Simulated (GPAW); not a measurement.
Consider TaSe2 (R3m).

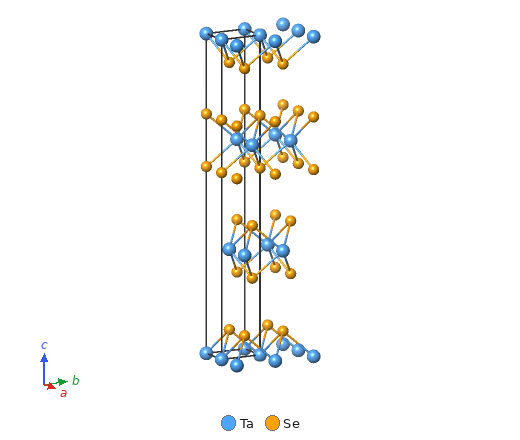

The structure (tantalum blue, selenium orange). Bonds to atoms that aren't drawn are left out. 2×2×1 conventional cells are drawn. Some periodic images of atoms are drawn too.

```cif
data_structure
_symmetry_space_group_name_H-M 'P 1'
_symmetry_Int_Tables_number 1
_cell_length_a 7.0310
_cell_length_b 7.0310
_cell_length_c 7.0310
_cell_angle_alpha 28.587
_cell_angle_beta 28.587
_cell_angle_gamma 28.587
_cell_volume 70.35
loop_
_atom_site_label
_atom_site_type_symbol
_atom_site_fract_x
_atom_site_fract_y
_atom_site_fract_z
_atom_site_occupancy
Ta1 Ta 0.99994 0.99994 0.99994 1
Se2 Se 0.58417 0.58417 0.58417 1
Se3 Se 0.74889 0.74889 0.74889 1
```

Absorber: atom 3, with 3 Ta at 2.60 Å (pyramidal, site symmetry 3m). Method: GPAW, LDA, excited-electron core hole (neutral cell), 12-atom cell with 6.9 Å between holes, 5×5×5 k points, dipole transitions, Gaussian full width 2.33 eV up to 4 eV, rising linearly to 3.5 eV at 25 eV, without spin-orbit coupling.

What does the Se K edge look like?

Main maxima up to 30 eV above the zero (height): 3.0 eV (1.67), 12.0 eV (1.25) and 26.4 eV (0.99). A K edge sees empty p states; the first features are Se p mixed into the empty d states of the Ta neighbours, and the broad ones above probably into the cations' higher empty bands. 

The Se K spectrum (energy from the lowest empty level; intensity scaled to a mean of 1 over the first 20 eV; polarised curves are means over the symmetry-equivalent atoms):

| E (eV) | isotropic | ε ⊥ c | ε ∥ c |
| --- | --- | --- | --- |
| -2.0 | 0.01 | 0.01 | 0.00 |
| -0.5 | 0.07 | 0.08 | 0.06 |
| 1.0 | 0.48 | 0.57 | 0.29 |
| 2.5 | 1.56 | 1.78 | 1.12 |
| 4.0 | 1.34 | 1.35 | 1.33 |
| 5.5 | 0.74 | 0.66 | 0.91 |
| 7.0 | 0.83 | 0.66 | 1.18 |
| 8.5 | 1.18 | 1.01 | 1.53 |
| 10.0 | 1.21 | 1.25 | 1.12 |
| 11.5 | 1.24 | 1.38 | 0.96 |
| 13.0 | 1.19 | 1.27 | 1.02 |
| 14.5 | 0.93 | 0.93 | 0.94 |
| 16.0 | 0.78 | 0.75 | 0.84 |
| 17.5 | 0.81 | 0.82 | 0.79 |
| 19.0 | 0.83 | 0.85 | 0.81 |
| 20.5 | 0.81 | 0.80 | 0.83 |
| 22.0 | 0.84 | 0.84 | 0.85 |
| 23.5 | 0.88 | 0.88 | 0.88 |
| 25.0 | 0.95 | 0.95 | 0.95 |
| 26.5 | 0.99 | 0.98 | 1.00 |
| 28.0 | 0.97 | 0.95 | 1.01 |
| 29.5 | 0.95 | 0.91 | 1.02 |
| 31.0 | 0.94 | 0.90 | 1.03 |

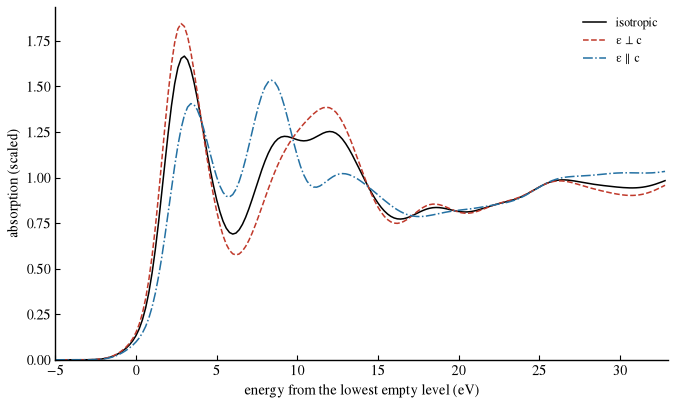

The Se K edge.

The script folds with a Gaussian, whereas the core hole's own line is a Lorentzian, so the onset is too steep and the first peak too high. The primitive cell holds an odd number of electrons, so a spin-paired run has to come out metallic; that is right for a metal, but some such compounds are magnetic or distorted insulators. The crystal has 2 inequivalent Se sites and not all are shown here, while a measurement adds them all. Lifetime broadening is put in by hand, and intensities beyond about 20 eV depend on it and on the partial waves. The structure is a computed Materials Project entry and may be a hypothetical form.

Measured cost of the runs behind these results (GPAW, LDA, TaSe2, cutoff 430 eV), all on 4 MPI ranks of Arm Neoverse V2, shared host:

| run | atoms | k-mesh | spectrum's k-mesh | empty bands | core hole | wall time |
| --- | --- | --- | --- | --- | --- | --- |
| SCF | 3 | 8×8×8 | – | – | – | 66 s |
| core-level spectrum | 12 | 4×4×4 | 5×5×5 | 190 | XCH | 8.6 min |

[Banner, clock and machine lines of the logs are left out without a mark of their own.]

[Logs are printed without paths, hosts, clocks, repeated set-up lines and the standing remarks that a program may print on its own settings, such as how far it seeks lower states.]

[Hosts, paths, dates, database ids (printed as entryN), source tags and the programs' standing remarks are cut or masked in the printed files.]

[Lists of maxima count a maximum above −3 eV only where it reaches 4 % of the highest in the window and stands out from its surroundings by 2 % of it (1.5 % where it reaches 55 %); shoulders and weaker maxima are passed over, and of the rest the first, up to two pre-edge ones and the few strongest are named.]
